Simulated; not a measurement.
# The substitutional impurity Si_Al in AlN (F-43m) at charge +1, part 2 of 2

Aim: the structure, spin and electronic states of Si_Al in AlN (F-43m) with charge +1. The model is a cell of 54 host atoms with 1 Al taken out and 1 Si put in.

Plane-wave PAW DFT, r2SCAN; relaxation and single points of a defect supercell at fixed charge in a uniform background.

So far: The starting structure; Relaxation, r2SCAN.

## 3. Single point

Level of this step: plane-wave PAW DFT, r2SCAN; single point of a charged defect supercell on the structure relaxed with r2SCAN; PAW set soft_1.

Defect states can disperse in a cell of this size, so the energy is taken again at a 2×2×2 shifted mesh, on the relaxed structure. This run also reports how far each state near the gap is spread.

The sampling is now a 2×2×2 shifted mesh.

Input file qp1.point/input.yaml:

```yaml
crystal:
  checkpoint: "../qp1.relax.run"
  host: checkpoint
total_charge: 1
basis:
  ecutwfc: 500
  xc_grid: 2
hamiltonian:
  xc: r2scan
  pseudopotentials: { kind: paw, paw: { folder: soft_1 } }
kpoints:
  mp_grid: { grid: [2, 2, 2], shift: [0.5, 0.5, 0.5] }
scf:
  occupations: { method: fermi_dirac, width: 0.01 }
  max_iter: 100
output:
  forces: true
  eigenvalues: true
  charged_corrections:
    epsilon: 4.64
    static_epsilon: 8.51
    defect_position: [0.333333, 0.666667, 0.666667]
  eigenstates: { localisation: true }
  populations: true
  band_densities: [{ bands: [v1, v1] }, { bands: [c1, c1] }]
  write_density: true
  write_potential: true
  volumetric_format: npy
  elf: true
checkpoint:
  read: "../qp1.relax.run"
  write: "../qp1.point.run"
  compress: false
  write_wavefunctions: false
  write_every: 100000
```

Launch:

```bash
dft run input.yaml --threads 4 --pin off --max-ram 7536MiB --backend cpu --events-out ev --progress --plain --runs-dir out
```

Numbers of over 12 decimals in the logs are rounded to 6 here.

The log of the run:

```text
[...]
crystal.checkpoint: the structure is that of <dir>, a `relax` run, at its step 5: its result, under r2scan at a charge of 1 e; 54 atoms read, 0 with a starting moment; crystal.structure_sha256 for this input is
[...]
Crystal: 54 atoms, lattice volume = 563.102 Å³
Basis set: ecut = 500 eV, 14331 PW (Γ), exchange–correlation on 144×144×144 points (8 copies of the dense FFT grid, shifted against one another)
Bands: 162, of which v1, the nominal top of the filled ones, is band 108 counted from 1 (107 counted from 0)
Symmetry: 1 space group operations
[...]
k-points: 4 of 8 (time reversal used)
[...]
SCF iter   7: F=-25175.092786 eV  HF=-25175.092786 eV  |F-HF|=2.43e-9  |Δ(HF+E_count)|=   5.83e-8  Δρ=1.18e-6  dr2=4.46e-9  dr2_τ=4.00e-10  ethr=4.63e-11  ⟨swp⟩=17.5  Hψ=4824  notcnv=0
SCF 1 converged in 7 iterations: F = -25175.092786 eV  dr2 = 4.46e-9
[...]
SCF converged after 7 iterations
Free energy (F): -25175.092786 eV
[...]
Internal energy: -25175.092786 eV  (E = F + TS)
E sigma→0 (E₀):  -25175.092786 eV
Fermi energy:    8.866308 eV
[...]
--- Forces (eV/Å), atoms counted from 1 ---
  atom   1  Al     0.04722963     0.03564073     0.03797300
  atom   2  N     -0.04372640    -0.03945556    -0.03619225
  [... 15 atoms left out ...]
  atom  18  N     -0.00816033    -0.07752853    -0.07886432
  [... 2 atoms left out ...]
  atom  21  Al     0.04773480     0.05221989     0.03075589
  [... 1 atom left out ...]
  atom  23  Al     0.02789658     0.05524968     0.02626683
  [... 6 atoms left out ...]
  atom  30  N     -0.07812433    -0.00678399    -0.06600833
  atom  31  Al     0.02526279     0.02739097     0.05818926
  [... 2 atoms left out ...]
  atom  34  N     -0.07172934    -0.07226129    -0.00865530
  atom  35  Si     0.03024284     0.03805980     0.03318188
  atom  36  N      0.02807378     0.02947493     0.03334440
  [... 14 atoms left out ...]
  atom  51  Al     0.04785651     0.03454356     0.03627561
  [... 1 atom left out ...]
  atom  53  Al     0.06131102     0.02890383     0.03075593
  [... 1 atom left out ...]
  max |Σ_I F_I| component: 1.34e-2 eV/Å
--- Charged-cell corrections in eV (Makov–Payne, q = +1.000 e, ε = 4.640 of the electrons, 8.510 with the ions) ---
[...]
E_corr1          = +0.542727  (monopole, q²α_M/2εL)
  F Makov-Payne    = n/a  (the rows are of the electrons' constant alone; dft place-levels tells what screens the charge)
[...]
--- Band table (eV) ---
[...]
[... further k-points left out ...]
--- Löwdin populations: 54 sites ---
  site symbol       q [e]
     0     Al      1.8783
     1      N      6.0411
  [... 15 atoms left out ...]
    17      N      5.9672
  [... 2 atoms left out ...]
    20     Al      1.8790
  [... 1 atom left out ...]
    22     Al      1.8792
  [... 6 atoms left out ...]
    29      N      5.9671
    30     Al      1.8791
  [... 2 atoms left out ...]
    33      N      5.9672
    34     Si      2.6286
    35      N      5.9675
  [... 14 atoms left out ...]
    50     Al      1.8790
  [... 1 atom left out ...]
    52     Al      1.8792
  [... 1 atom left out ...]
  spilling = 0.008043 (of n_electrons = 216.000000)
--- Band densities, each state counted as filled ---
  window                                       electrons  max residual (eV)  cut levels
  bands: [v1, v1]                               2.000000             3.0e-9           0
  bands: [c1, c1]                               2.000000             1.4e-4           1
```

Wall time 51 s (4 threads of Arm Neoverse V1, shared host); peak memory 2.5 GiB; 3.2 min of CPU time.

Reading the cycles: dr2 is the Hartree energy of the density residual (eV), the measure of convergence; HF is the Harris–Foulkes estimate of the energy, which meets the free energy F at convergence.

Under r2SCAN at a 2×2×2 shifted mesh the largest force component on this structure is 0.08 eV/Å.

States next to the filling edge at the first k-point, on the run's own zero (eigenstates.tsv). The participation number counts the atoms that a state is spread over, of 54; bands count from 0.

| spin | band | energy (eV) | occupation | participation | largest share on | share |
| --- | --- | --- | --- | --- | --- | --- |
| both | 102 | 6.368 | 2.00 | 25.1 | N10 | 0.10 |
| both | 103 | 6.393 | 2.00 | 29.6 | N22 | 0.05 |
| both | 104 | 6.466 | 2.00 | 32.0 | N38 | 0.06 |
| both | 105 | 6.467 | 2.00 | 32.0 | N38 | 0.06 |
| both | 106 | 6.698 | 2.00 | 28.6 | N40 | 0.06 |
| both | 107 | 6.700 | 2.00 | 28.7 | N2 | 0.06 |
| both | 108 | 11.788 | 0.00 | 49.5 | Si35 | 0.03 |
| both | 109 | 11.789 | 0.00 | 49.5 | Si35 | 0.03 |
| both | 110 | 11.813 | 0.00 | 49.0 | Si35 | 0.04 |
| both | 111 | 11.960 | 0.00 | 51.8 | N36 | 0.03 |
| both | 112 | 12.564 | 0.00 | 48.4 | Si35 | 0.03 |

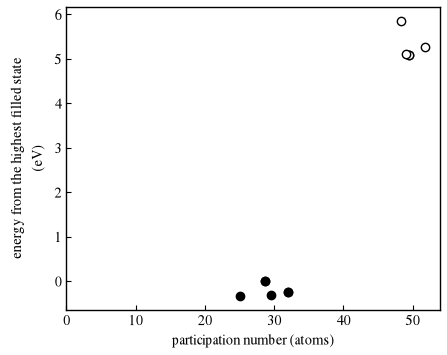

States next to the filling edge at the first k-point: energy against spread. Filled marks are occupied, open marks empty.

Under r2SCAN at the first k-point of a 2×2×2 shifted mesh, the highest filled state is spread over 29 of 54 atoms, and the lowest empty one, 5.09 eV above it, is spread over 49 of 54 atoms.

Valence electrons by atom (Löwdin), nearest atoms first, with the excess over far atoms of the same element, which can also hold differences between inequivalent host sites (the log counts sites from 0):

| atom | distance from the centre (Å) | electrons | excess |
| --- | --- | --- | --- |
| Si35 | 0.00 | 2.629 | - |
| N34 | 1.78 | 5.967 | -0.070 |
| N36 | 1.78 | 5.967 | -0.070 |
| N30 | 1.78 | 5.967 | -0.070 |
| N18 | 1.78 | 5.967 | -0.070 |
| Al53 | 3.09 | 1.879 | -0.001 |
| Al23 | 3.09 | 1.879 | -0.001 |
| Al51 | 3.09 | 1.879 | -0.001 |

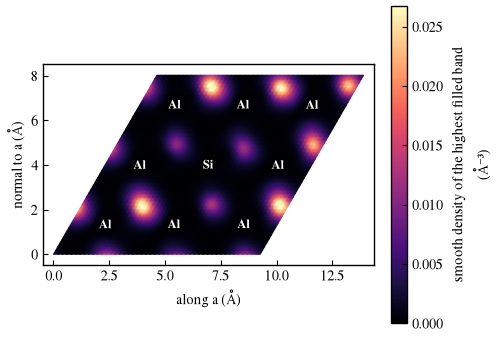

Smooth density of the highest filled band in the ac plane at fractional y = 0.667, through the centre, with atoms of Al and Si within 0.45 Å of it.

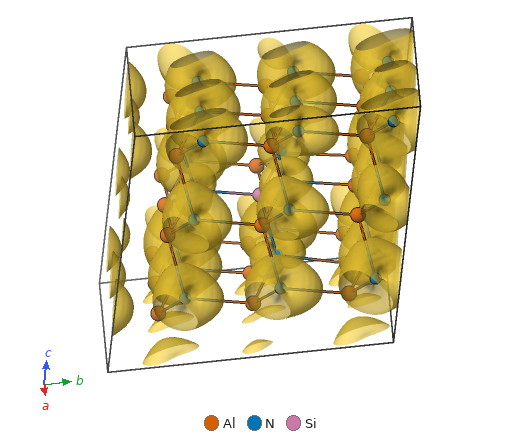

Surface of smooth density of the highest filled band = 0.0071 Å⁻³, which holds about 70 % of the integral of its size.

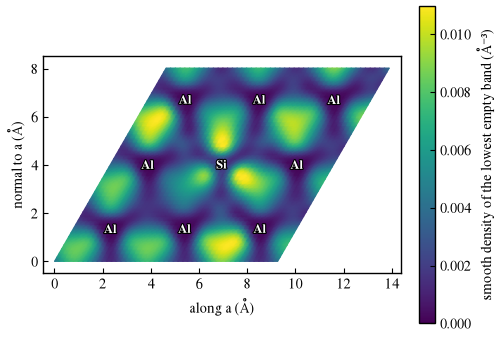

Smooth density of the lowest empty band in the ac plane at fractional y = 0.667, through the centre, with atoms of Al and Si within 0.45 Å of it.

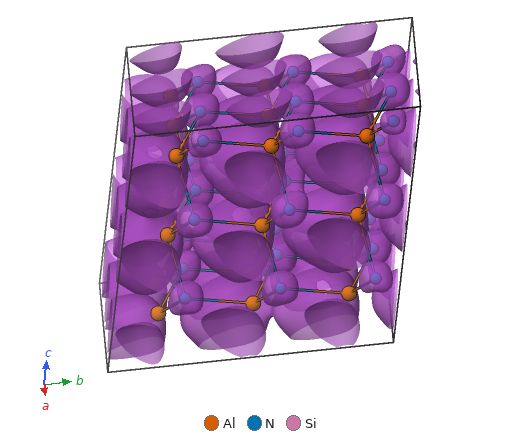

Surface of smooth density of the lowest empty band = 0.0037 Å⁻³, which holds about 70 % of the integral of its size.

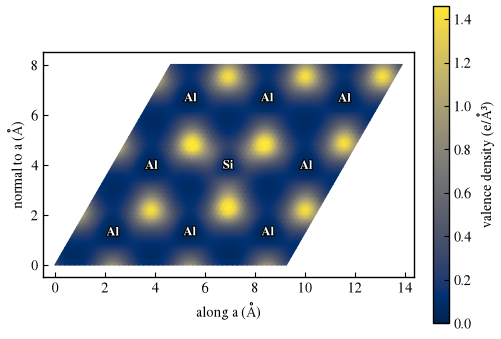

Valence density in the ac plane at fractional y = 0.667, through the centre, with atoms of Al and Si within 0.45 Å of it. It is the smooth field of the valence electrons, not physical close to the nuclei.

From the caveats of place-levels on the r2SCAN run of this state at a 2×2×2 shifted mesh, each cut to its opening words:

- charge +1: how wide its charge is, is not read beside other atoms or cores, and a band state would take no correction
- charge +1: its alignment with the host at atomic sites is doubtful: the mean over the far sites moves by -0.1562 eV from their farther parts to their nearer, more than [...]

## 4. Summary of results

```json
{"charge": "+1", "total moment": "none, the run has no spin polarisation", "energy gained in the first finished relaxation of this state as set up": "1.89 eV, from the randomly displaced start", "largest displacement from the ideal sites": "0.11 Å", "neighbours of Si35": "N 1.78, N 1.78, N 1.78, N 1.78, Al 3.09, Al 3.09, Al 3.09, Al 3.09, Al 3.09, Al 3.10, Al 3.10, Al 3.10, Al 3.10, Al 3.10 Å", "move of Si35 off its site": "0.00 Å", "highest filled state at the first k-point": "spread over 29 of 54 atoms", "lowest empty state at the first k-point": "5.09 eV above it, spread over 49 of 54 atoms"}
```

**Reading.** At charge +1 the cell relaxes by 1.89 eV from its start (a figure that depends in part on that start) in its first finished relaxation; after the last one (r2SCAN) atoms stand up to 0.11 Å from the ideal sites; at the first k-point the highest filled state is spread over 29 of 54 atoms and the lowest empty one lies 5.09 eV above it. place-levels (r2SCAN) holds charge +1 at 0 μB, and puts (+1/0) at 4.37 eV above the valence top, with a gap of 3.92 eV. The energy fell by 1.891 eV from the randomly displaced start; against the sites as typed, N18 ends farthest off, by 0.11 Å, once the mean shift is taken out. Against a neutral run at the same places, place-levels reads the difference in charge as wide (2.97 Å where it is widest against the cell, wide from 1.31 Å); the carrier so read can be that of either run. What this leaves open: r2SCAN makes the gap too small and tends to spread out bound carriers.

[Logs are printed without paths, hosts, clocks, repeated set-up lines and the standing remarks that a program may print on its own settings, such as how far it seeks lower states.]

[Hosts, paths, dates, database ids (printed as entryN), source tags and the programs' standing remarks are cut or masked in the printed files.]

[A defect's name tells the site on which it was built; relaxed atoms can leave that site.]

[For some hosts the program warned that the k-mesh of the response run may be too coarse for force constants and the static dielectric constant; such warnings are not shown here.]
